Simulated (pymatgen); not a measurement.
# X-ray powder lines of BaCu₂As₂

BaCu₂As₂ (space group I4/mmm, No. 139), a = 4.233 Å and c = 11.667 Å (computed by DFT). What is shown is a simulation from the crystal structure: Co Kα radiation (1.7903 Å), from 10° to 105°, kinematic theory, B factors of 0.4 to 0.5 Å². Only the 25 strongest lines are included.

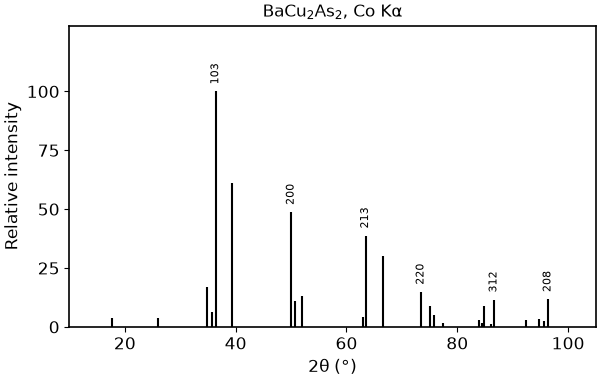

The highest line, (103), stands at 2θ = 36.43° (d = 2.864 Å). The next strongest, (112) at 39.28°, reaches 61 % of it. Towards low angles the pattern ends with (002) at 17.65°, from planes 5.833 Å apart. Beyond 67° no line exceeds 15 %; atomic scattering factors for X-rays fall with angle. The lines (002), (004) and (008) are orders of reflection by the same planes, stacked along the long c axis.

The nine strongest lines:

| 2θ (°) | d (Å) | hkl | planes | relative intensity |
| --- | --- | --- | --- | --- |
| 34.80 | 2.993 | 110 | 4 | 17 |
| 36.43 | 2.864 | 103 | 8 | 100 |
| 39.28 | 2.663 | 112 | 8 | 61 |
| 50.04 | 2.117 | 200 | 4 | 49 |
| 51.96 | 2.043 | 105 | 8 | 13 |
| 63.45 | 1.702 | 213 | 16 | 39 |
| 66.59 | 1.631 | 116 | 8 | 30 |
| 73.47 | 1.497 | 220 | 4 | 15 |
| 96.38 | 1.201 | 208 | 8 | 12 |

Cost of the run (pymatgen, X-ray powder pattern, BaCu2As2): 1.4 s of wall time on 1 thread of Arm Neoverse V1, shared host.
